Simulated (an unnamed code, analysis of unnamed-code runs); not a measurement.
## The substitutional impurity In_Mg in MgO (Fm-3m) at charge −1

Wanted: the geometry of In_Mg at charge −1 in MgO (Fm-3m), and the states that it brings. We take a cell of 64 host atoms with 1 Mg taken out and 1 In put in.

Program: the unnamed code. Level of theory: plane-wave PAW DFT, PBEsol; relaxation and single points of a defect supercell at fixed charge in a uniform background. Results are calculated unless marked as measured.

### 1. The structure

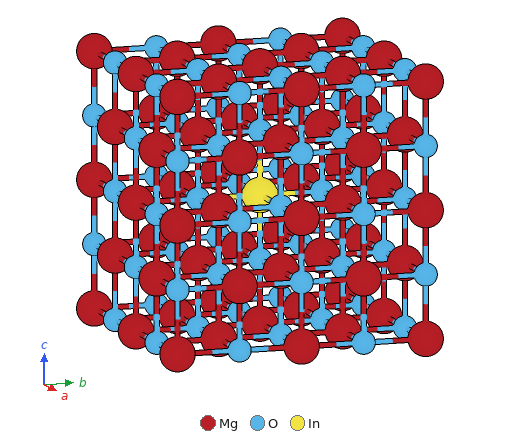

The starting structure, seen slightly off an axis (magnesium red, oxygen blue, indium yellow). Some periodic images of atoms are drawn too.

The cell holds 64 atoms: 31 Mg, 32 O and 1 In. Its edges and angles: a = 8.429 Å, b = 8.429 Å, c = 8.429 Å, α = 90.0°, β = 90.0°, γ = 90.0°. It derives from MgO (space group Fm-3m). Nearest the centre at fractional (0.500, 0.500, 0.500): In57 at 0.00 Å, O31 at 2.11 Å, O46 at 2.11 Å, O53 at 2.11 Å, O63 at 2.11 Å, O62 at 2.11 Å, O61 at 2.11 Å, Mg12 at 2.98 Å. The cell carries charge −1.

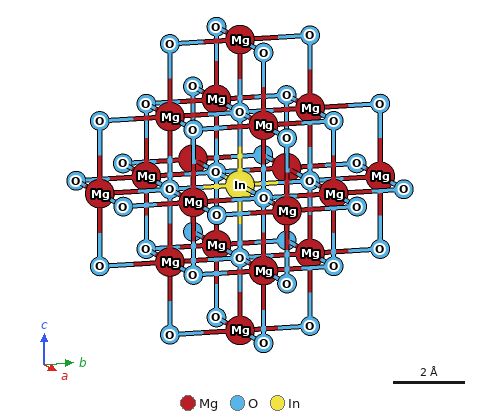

The atoms within 5 Å of the centre.

Screening for the image-charge correction: ε∞ = 3.25, ε0 = 10.37, from a response run on this crystal (DFPT, PBEsol) at that run's own cell.

The cell's shortest repeat is 8.4 Å.

### 2. Relaxation, PBEsol

Random displacements of about 0.05 Å break the site symmetry at the start, so that the relaxation can reach a distorted minimum if there is one. Forces are taken at the zone centre alone. The cell holds 1 electron more than the neutral one, with a uniform background that keeps it neutral on the whole.

qm1.relax_smeared/input.yaml

```yaml
crystal:
  lattice:
    - [8.4288076, 0.0, 0.0]
    - [0.0, 8.4288076, 0.0]
    - [0.0, 0.0, 8.4288076]
  atoms:
    - { symbol: Mg, position: [0.0, 0.0, 0.0] }
    - { symbol: Mg, position: [0.0, 0.25, 0.25] }
    - { symbol: Mg, position: [0.25, 0.0, 0.25] }
    - { symbol: Mg, position: [0.25, 0.25, 0.0] }
    - { symbol: O, position: [0.0, 0.0, 0.25] }
    - { symbol: O, position: [0.0, 0.25, 0.0] }
    - { symbol: O, position: [0.25, 0.0, 0.0] }
    - { symbol: O, position: [0.25, 0.25, 0.25] }
    - { symbol: Mg, position: [0.0, 0.0, 0.5] }
    - { symbol: Mg, position: [0.0, 0.25, 0.75] }
    - { symbol: Mg, position: [0.25, 0.0, 0.75] }
    - { symbol: Mg, position: [0.25, 0.25, 0.5] }
    - { symbol: O, position: [0.0, 0.0, 0.75] }
    - { symbol: O, position: [0.0, 0.25, 0.5] }
    - { symbol: O, position: [0.25, 0.0, 0.5] }
    - { symbol: O, position: [0.25, 0.25, 0.75] }
    - { symbol: Mg, position: [0.0, 0.5, 0.0] }
    - { symbol: Mg, position: [0.0, 0.75, 0.25] }
    - { symbol: Mg, position: [0.25, 0.5, 0.25] }
    - { symbol: Mg, position: [0.25, 0.75, 0.0] }
    - { symbol: O, position: [0.0, 0.5, 0.25] }
    - { symbol: O, position: [0.0, 0.75, 0.0] }
    - { symbol: O, position: [0.25, 0.5, 0.0] }
    - { symbol: O, position: [0.25, 0.75, 0.25] }
    - { symbol: Mg, position: [0.0, 0.5, 0.5] }
    - { symbol: Mg, position: [0.0, 0.75, 0.75] }
    - { symbol: Mg, position: [0.25, 0.5, 0.75] }
    - { symbol: Mg, position: [0.25, 0.75, 0.5] }
    - { symbol: O, position: [0.0, 0.5, 0.75] }
    - { symbol: O, position: [0.0, 0.75, 0.5] }
    - { symbol: O, position: [0.25, 0.5, 0.5] }
    - { symbol: O, position: [0.25, 0.75, 0.75] }
    - { symbol: Mg, position: [0.5, 0.0, 0.0] }
    - { symbol: Mg, position: [0.5, 0.25, 0.25] }
    - { symbol: Mg, position: [0.75, 0.0, 0.25] }
    - { symbol: Mg, position: [0.75, 0.25, 0.0] }
    - { symbol: O, position: [0.5, 0.0, 0.25] }
    - { symbol: O, position: [0.5, 0.25, 0.0] }
    - { symbol: O, position: [0.75, 0.0, 0.0] }
    - { symbol: O, position: [0.75, 0.25, 0.25] }
    - { symbol: Mg, position: [0.5, 0.0, 0.5] }
    - { symbol: Mg, position: [0.5, 0.25, 0.75] }
    - { symbol: Mg, position: [0.75, 0.0, 0.75] }
    - { symbol: Mg, position: [0.75, 0.25, 0.5] }
    - { symbol: O, position: [0.5, 0.0, 0.75] }
    - { symbol: O, position: [0.5, 0.25, 0.5] }
    - { symbol: O, position: [0.75, 0.0, 0.5] }
    - { symbol: O, position: [0.75, 0.25, 0.75] }
    - { symbol: Mg, position: [0.5, 0.5, 0.0] }
    - { symbol: Mg, position: [0.5, 0.75, 0.25] }
    - { symbol: Mg, position: [0.75, 0.5, 0.25] }
    - { symbol: Mg, position: [0.75, 0.75, 0.0] }
    - { symbol: O, position: [0.5, 0.5, 0.25] }
    - { symbol: O, position: [0.5, 0.75, 0.0] }
    - { symbol: O, position: [0.75, 0.5, 0.0] }
    - { symbol: O, position: [0.75, 0.75, 0.25] }
    - { symbol: In, position: [0.5, 0.5, 0.5] }
    - { symbol: Mg, position: [0.5, 0.75, 0.75] }
    - { symbol: Mg, position: [0.75, 0.5, 0.75] }
    - { symbol: Mg, position: [0.75, 0.75, 0.5] }
    - { symbol: O, position: [0.5, 0.5, 0.75] }
    - { symbol: O, position: [0.5, 0.75, 0.5] }
    - { symbol: O, position: [0.75, 0.5, 0.5] }
    - { symbol: O, position: [0.75, 0.75, 0.75] }
  host:
    repeats: [2, 2, 2]
    atoms:
      - { symbol: Mg, position: [0.0, 0.0, 0.0] }
      - { symbol: Mg, position: [0.0, 0.5, 0.5] }
      # ... 6 more atoms of the perfect host
total_charge: -1
basis:
  ecutwfc: 420
  xc_grid: 2
hamiltonian:
  xc: pbesol
kpoints:
  mp_grid: { grid: [1, 1, 1] }
scf:
  occupations: { method: fermi_dirac, width: 0.01 }
  max_iter: 100
output:
  forces: true
  charged_corrections:
    epsilon: 3.25
    static_epsilon: 10.37
    defect_position: [0.5, 0.5, 0.5]
relax:
  f_tol: 0.01
  max_steps: 80
  random_displacement: { amplitude: 0.05, seed: 1089 }
checkpoint:
  write: "../qm1.relax_smeared.run"
  compress: false
  write_wavefunctions: true
  write_every: 100000
```

The run is started by

```sh
$ dft run input.yaml --threads 4 --pin off --max-ram 14131MiB --backend cpu --events-out ev --progress --plain --runs-dir out
```

Numbers of over 12 decimals in the logs are rounded to 6 here.

Output:

```text
[... repeated set-up lines and file paths are left out, and long positions are rounded to six places ...]
Engine: dft, aarch64-unknown-linux-gnu
Pseudopotentials: kind: paw
Pseudopotential: Mg, paw, valence charge 10, recommended cutoff 420 eV (normal), Mg.paw
Pseudopotential: O, paw, valence charge 6, recommended cutoff 420 eV (normal), O.paw
Pseudopotential: In, paw, valence charge 13, recommended cutoff 420 eV (normal), In.paw
Functional definition: PBEsol
  exchange = pbesol_x
  correlation = pbesol_c
Crystal: 64 atoms, lattice volume = 598.823 Å³
Basis set: ecut = 420 eV, 11753 PW (Γ), exchange–correlation on 120×120×120 points (8 copies of the dense FFT grid, shifted against one another)
Bands: 322, of which v1, the nominal top of the filled ones, is band 258 counted from 1 (257 counted from 0)
Symmetry: 1 space group operations
k-points: 1
Non-local potential: Mg, projectors of the file, l = 0: 3, l = 1: 2, l = 2: 1
Non-local potential: O, projectors of the file, l = 0: 2, l = 1: 2, l = 2: 1
Non-local potential: In, projectors of the file, l = 0: 2, l = 1: 2, l = 2: 2, l = 3: 2
PAW form: soft (Blöchl's): semilocal exchange-correlation on the pseudo side does not see the compensation charge
PAW frozen core: Mg, regenerated for the run's functional, and the local potential with it (the file was generated under x = pbe(κ = 0.804, μ = 0.219515), c = pbe(β = 0.066725))
PAW frozen core: O, regenerated for the run's functional, and the local potential with it (the file was generated under x = pbe(κ = 0.804, μ = 0.219515), c = pbe(β = 0.066725))
PAW frozen core: In, regenerated for the run's functional, and the local potential with it (the file was generated under x = pbe(κ = 0.804, μ = 0.219515), c = pbe(β = 0.066725))
PAW one-centre angular grid: Mg, 110 points (default); XC on 64 Gauss nodes
PAW one-centre angular grid: O, 110 points (default); XC on 64 Gauss nodes
PAW one-centre angular grid: In, 590 points (default); XC on 64 Gauss nodes
Initial density: superposition of atomic densities (neutral atoms scaled as one to the charged cell's electrons: chi_scale 0, normalization atom), corrected by the library's trained network
Initial wavefunctions: pseudopotential atomic-orbital guess
Functional: x = pbesol(κ = 0.804, μ = 0.123457), c = pbesol(β = 0.046)
SCF iter   1: F=—  HF=-82821.966056 eV  |F-HF|=—  |Δ(HF+E_count)|=         —  Δρ=1.89e-2  dr2=1.70e0  ethr=1.77e-3  ⟨swp⟩=6.0  Hψ=1378  notcnv=0  defer=4
preconditioner: auto → Resta (q_TF=auto, 2.661 Å⁻¹)  ε∞=3.5  [insulator: Δε(μ)=2.389 eV  Ē_g=15.827 eV  σ=0.010 eV  W_gap=1.00  n_scr=178 (ndim 8)  ℏωp=24.8 eV  f_vac=0.000  D(μ)=0.00/eV (n_scr^D=0)  ε∞_Penn≈3.5]
SCF iter   2: F=—  HF=-82821.491174 eV  |F-HF|=—  |Δ(HF+E_count)|=   4.75e-1  Δρ=6.72e-3  dr2=2.59e-1  ethr=3.29e-4  ⟨swp⟩=2.0  Hψ=409  notcnv=0  defer=60
SCF iter   3: F=—  HF=-82821.425916 eV  |F-HF|=—  |Δ(HF+E_count)|=   6.53e-2  Δρ=1.58e-3  dr2=1.12e-2  ethr=5.02e-5  ⟨swp⟩=2.0  Hψ=399  notcnv=0  defer=60
SCF iter   4: F=—  HF=-82821.425105 eV  |F-HF|=—  |Δ(HF+E_count)|=   8.10e-4  Δρ=2.87e-4  dr2=3.84e-4  ethr=2.18e-6  ⟨swp⟩=2.0  Hψ=363  notcnv=0  defer=60
SCF iter   5: F=—  HF=-82821.420077 eV  |F-HF|=—  |Δ(HF+E_count)|=   5.03e-3  Δρ=6.57e-5  dr2=2.51e-5  ethr=7.44e-8  ⟨swp⟩=2.0  Hψ=580  notcnv=0  defer=60
SCF iter   6: F=-82821.420079 eV  HF=-82821.420080 eV  |F-HF|=1.04e-6  |Δ(HF+E_count)|=   2.97e-6  Δρ=1.86e-5  dr2=1.76e-6  ethr=4.84e-10  ⟨swp⟩=4.0  Hψ=976  notcnv=0
SCF 1 converged in 6 iterations: F = -82821.420079 eV  dr2 = 1.76e-6
  greatest PAW one-centre occupation: 1.000 electrons in one spin orbital (limit 2), on the Mg atom at site 41 (counted from 0), in its partial waves of l = 0
relax step   1: F+E_penalty+E_count = -82821.42007860 eV  Δ(F+E_penalty+E_count) = +0.000e0 eV  max|allowed force component| = 2.473e0 eV/Å  Δτ_max = 0.0000 Å  (6 SCF iters, dr2 threshold 2.50e-6 eV, accepted)
[... the SCF cycles and remarks between the steps are left out from here to the last step ...]
relax step   2: F+E_penalty+E_count = -82822.44271361 eV  Δ(F+E_penalty+E_count) = -1.023e0 eV  max|allowed force component| = 1.274e0 eV/Å  Δτ_max = 0.0691 Å  (6 SCF iters, dr2 threshold 1.00e-4 eV, accepted)
relax step   3: F+E_penalty+E_count = -82823.02142854 eV  Δ(F+E_penalty+E_count) = -5.787e-1 eV  max|allowed force component| = 3.007e-1 eV/Å  Δτ_max = 0.0901 Å  (6 SCF iters, dr2 threshold 1.00e-4 eV, accepted)
relax step   4: F+E_penalty+E_count = -82823.05566465 eV  Δ(F+E_penalty+E_count) = -3.424e-2 eV  max|allowed force component| = 4.105e-2 eV/Å  Δτ_max = 0.0397 Å  (6 SCF iters, dr2 threshold 5.65e-6 eV, accepted)
relax step   5: F+E_penalty+E_count = -82823.05639642 eV  Δ(F+E_penalty+E_count) = -7.318e-4 eV  max|allowed force component| = 1.804e-3 eV/Å  Δτ_max = 0.0038 Å  (6 SCF iters, dr2 threshold 1.05e-7 eV, accepted)
iter 1 solved again at ethr=9.18e-11 eV; its pass at ethr=3.10e-3 eV (dr2=4.74e-7 eV) is discarded
SCF iter   1: F=—  HF=-82823.064477 eV  |F-HF|=—  |Δ(HF+E_count)|=         —  Δρ=1.48e-5  dr2=4.62e-7  ethr=9.18e-11  ⟨swp⟩=2.0  Hψ=1123  notcnv=0  defer=60
SCF iter   2: F=—  HF=-82823.056396 eV  |F-HF|=—  |Δ(HF+E_count)|=   8.08e-3  Δρ=6.70e-6  dr2=9.62e-8  ethr=1.94e-11  ⟨swp⟩=3.0  Hψ=1339  notcnv=0
iter 3 did not close the SCF: its close was put off for the readings that it lacked (scf_convergence_deferred on its scf_iter line)
SCF iter   3: F=-82823.056396 eV  HF=-82823.056396 eV  |F-HF|=3.84e-9  |Δ(HF+E_count)|=   1.12e-8  Δρ=4.22e-6  dr2=3.81e-8  ethr=1.86e-11  ⟨swp⟩=2.0  Hψ=520  notcnv=0  defer=60
iter 4 did not close the SCF: its close was put off for the readings that it lacked (scf_convergence_deferred on its scf_iter line)
SCF iter   4: F=-82823.056396 eV  HF=-82823.056396 eV  |F-HF|=4.05e-9  |Δ(HF+E_count)|=   1.42e-8  Δρ=2.18e-6  dr2=1.05e-8  ethr=7.38e-12  ⟨swp⟩=3.0  Hψ=520  notcnv=0  defer=60
iter 5 did not close the SCF: its close was put off for the readings that it lacked (scf_convergence_deferred on its scf_iter line)
SCF iter   5: F=-82823.056396 eV  HF=-82823.056396 eV  |F-HF|=8.44e-10  |Δ(HF+E_count)|=   6.66e-9  Δρ=1.07e-6  dr2=2.61e-9  ethr=2.04e-12  ⟨swp⟩=3.0  Hψ=519  notcnv=0  defer=60
SCF iter   6: F=-82823.056396 eV  HF=-82823.056396 eV  |F-HF|=3.06e-10  |Δ(HF+E_count)|=   1.27e-9  Δρ=6.68e-7  dr2=1.04e-9  ethr=1.00e-12  ⟨swp⟩=1.0  Hψ=588  notcnv=0
SCF 6 converged in 6 iterations: F = -82823.056396 eV  dr2 = 1.04e-9
relax step   6: F+E_penalty+E_count = -82823.05639642 eV  Δ(F+E_penalty+E_count) = -2.183e-10 eV  max|allowed force component| = 1.804e-3 eV/Å  Δτ_max = 0.0000 Å  (6 SCF iters, accepted)
NSCF: frozen V_eff on 1 k-points
the band table was solved once a step of the walk had ended and its energy, with any forces and stress, was formed, with the checks that follow a solve (1169 applications of the Hamiltonian). They found nothing against the state; [...]
SCF converged after 6 iterations
Free energy (F): -82823.056396 eV
Harris-Foulkes:  -82823.056396 eV  (|F-HF|=3.06e-10)
Internal energy: -82823.056396 eV  (E = F + TS)
E sigma→0 (E₀):  -82823.056396 eV
Fermi energy:    13.068525 eV
--- Per-component energies (eV) ---
  E_band       = -8925.663998
  E_kinetic    = 8358.331638
  E_local      = -50577.064090  (includes V_loc(G=0)·N_el)
  E_nonlocal   = 4880.007378
  E_hartree    = 17508.028408
  E_xc         = -3526.368901
  E_vxc        = -4368.685615  (∫ρ·V_xc dr)
  E_paw        = -17661.255356  (= ΣΔE_a)
  E_vpaw       = -2234.393115  (= ΣTr[D̂ρ^β])
  E_aug_tail   = 0.080318  (compensation charges beyond the density's cutoff)
  E_ewald      = -41808.005638
  E_core_change = 3.189846  (= ΣΔE_core)
  E_smearing   = -0.000000  (= −TS)
  E_closure    = -0.000000  (closes the sum)
  E_deformation_potential = -18.605652  (in the stress; not in F)
  Σ components = -82823.056396   (vs F -82823.056396, Δ=0.00e0)
--- Forces (eV/Å), atoms counted from 1 ---
  atom   1  Mg    -0.00006954     0.00024661    -0.00004684
  atom   2  Mg     0.00011214     0.00055537     0.00059720
  [... 9 atoms left out ...]
  atom  12  Mg     0.00116178     0.00096941    -0.00025428
  [... 18 atoms left out ...]
  atom  31  O      0.00108635    -0.00011761    -0.00004452
  [... 2 atoms left out ...]
  atom  34  Mg    -0.00012779     0.00108997     0.00101184
  [... 7 atoms left out ...]
  atom  42  Mg     0.00024332     0.00108830    -0.00108264
  [... 3 atoms left out ...]
  atom  46  O     -0.00006693     0.00093740     0.00005224
  [... 6 atoms left out ...]
  atom  53  O     -0.00007994    -0.00006456     0.00120212
  [... 3 atoms left out ...]
  atom  57  In     0.00010052     0.00006844    -0.00030252
  [... 3 atoms left out ...]
  atom  61  O     -0.00007422    -0.00014186    -0.00109548
  atom  62  O     -0.00000695    -0.00116749     0.00000750
  atom  63  O     -0.00094478    -0.00005495    -0.00007698
  [... 1 atom left out ...]
  max |Σ_I F_I| component: 1.50e-5 eV/Å
--- Charged-cell corrections in eV (Makov–Payne, q = -1.000 e, ε = 10.370) ---
  F (periodic)     = -82823.056396  (uncorrected; the corrections below are reported, never added to it)
  E_corr1          = +0.233712  (monopole, q²α_M/2εL)
  F Makov-Payne    = -82822.822684  (F + E_corr1; no measured alignment; for a localised charge, not one spread in a band: unchecked)
  no potential alignment in this run, which stands beside a crystal: run the host's input off dft write-host-input, and read the two finished runs by dft place-levels (neither reads a slab, a wire or a sheet, whose cell leaves a vacuum)
--- Band table (eV) ---
  k-point 0: bands = ["-63.6571", "-63.6555", "-63.6555", "-63.6555", [... 314 left out ...] "20.2116", "20.2116", "20.5066", "20.5067"]
--- Relaxed structure (6 steps of the walk, 6 accepted, 0 SCFs on fresh bases) ---
  F+E_penalty+E_count = -82823.05639642 eV   max|allowed force component| = 1.804e-3 eV/Å
  atoms:
    - { symbol: Mg, position: [-0.000362, -0.000172, -0.000210] }
    - { symbol: Mg, position: [-0.000364, 0.249604, 0.249561] }
    [... 9 atoms left out ...]
    - { symbol: Mg, position: [0.246707, 0.246903, 0.499790] }
    [... 18 atoms left out ...]
    - { symbol: O, position: [0.232212, 0.499833, 0.499790] }
    [... 2 atoms left out ...]
    - { symbol: Mg, position: [0.499638, 0.246901, 0.246861] }
    [... 7 atoms left out ...]
    - { symbol: Mg, position: [0.499635, 0.246901, 0.752718] }
    [... 3 atoms left out ...]
    - { symbol: O, position: [0.499638, 0.232405, 0.499788] }
    [... 6 atoms left out ...]
    - { symbol: O, position: [0.499639, 0.499832, 0.232363] }
    [... 3 atoms left out ...]
    - { symbol: In, position: [0.499637, 0.499829, 0.499792] }
    [... 3 atoms left out ...]
    - { symbol: O, position: [0.499638, 0.499833, 0.767214] }
    - { symbol: O, position: [0.499638, 0.767254, 0.499789] }
    - { symbol: O, position: [0.767060, 0.499832, 0.499790] }
    [... 1 atom left out ...]
```

The job ended after 26 s (4 threads of Arm Neoverse V1, shared host; peak memory 0.91 GiB; 93 s of CPU time).

Relaxation path:

| step | energy less that of the first step (eV) | largest force component (eV/Å) |
| --- | --- | --- |
| 1 | 0.0000 | 2.4726 |
| 2 | -1.0226 | 1.2735 |
| 3 | -1.6013 | 0.3007 |
| 4 | -1.6356 | 0.0410 |
| 5 | -1.6363 | 0.0018 |
| 6 | -1.6363 | 0.0018 |

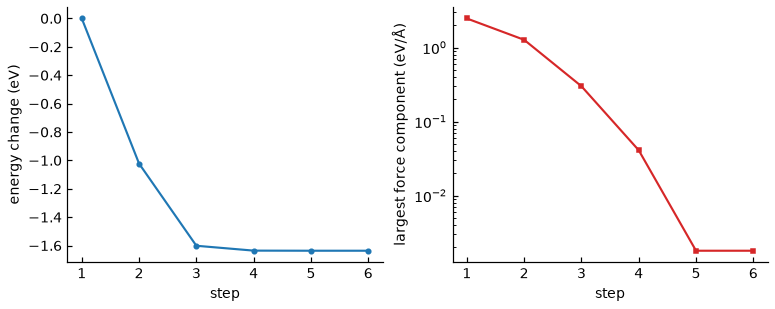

Energy and largest force along the relaxation.

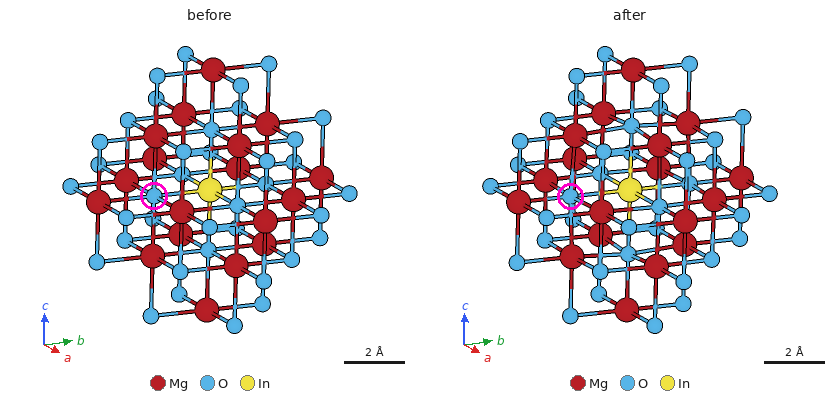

Before and after: the atoms that start within 5 Å of the centre. O46, which moves most, is ringed if it is among them.

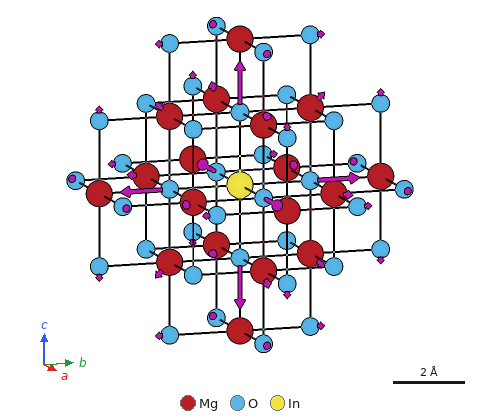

Displacements in the relaxation from the typed sites near the centre, exaggerated, the mean shift taken out; the longest in the cell stands for 0.15 Å.

The atoms that moved most (Å, from the sites as typed, ahead of the random displacement, the mean shift of all atoms taken out):

| atom | dx | dy | dz | length |
| --- | --- | --- | --- | --- |
| O46 | 0.000 | -0.147 | 0.000 | 0.147 |
| O53 | 0.000 | 0.000 | -0.147 | 0.147 |
| O31 | -0.147 | 0.000 | 0.000 | 0.147 |
| O61 | 0.000 | 0.000 | 0.147 | 0.147 |
| O62 | 0.000 | 0.147 | 0.000 | 0.147 |
| O63 | 0.147 | 0.000 | 0.000 | 0.147 |
| Mg59 | 0.025 | 0.000 | 0.025 | 0.035 |
| Mg60 | 0.025 | 0.025 | 0.000 | 0.035 |

The largest force component ends at 0.0018 eV/Å, within the tolerance of 0.01 eV/Å. The energy fell by 1.64 eV, counted from the randomly displaced start.

Neighbours of In57 at the end:

| atom | distance (Å) |
| --- | --- |
| O61 | 2.254 |
| O63 | 2.254 |
| O46 | 2.254 |
| O31 | 2.254 |
| O62 | 2.254 |
| O53 | 2.254 |
| Mg42 | 3.015 |
| Mg27 | 3.015 |
| Mg12 | 3.015 |
| Mg58 | 3.015 |
| Mg59 | 3.015 |
| Mg44 | 3.015 |
| Mg28 | 3.015 |
| Mg34 | 3.015 |
| Mg19 | 3.015 |
| Mg50 | 3.015 |

[end of part 1 of 2]

[Logs are printed without paths, hosts, clocks, repeated set-up lines and the standing remarks that a program may print on its own settings, such as how far it seeks lower states.]

[Hosts, paths, dates, database ids (printed as entryN), source tags and the programs' standing remarks are cut or masked in the printed files.]

[A defect's name tells the site on which it was built; relaxed atoms can leave that site.]

[For some hosts the program warned that the k-mesh of the response run may be too coarse for force constants and the static dielectric constant; such warnings are not shown here.]
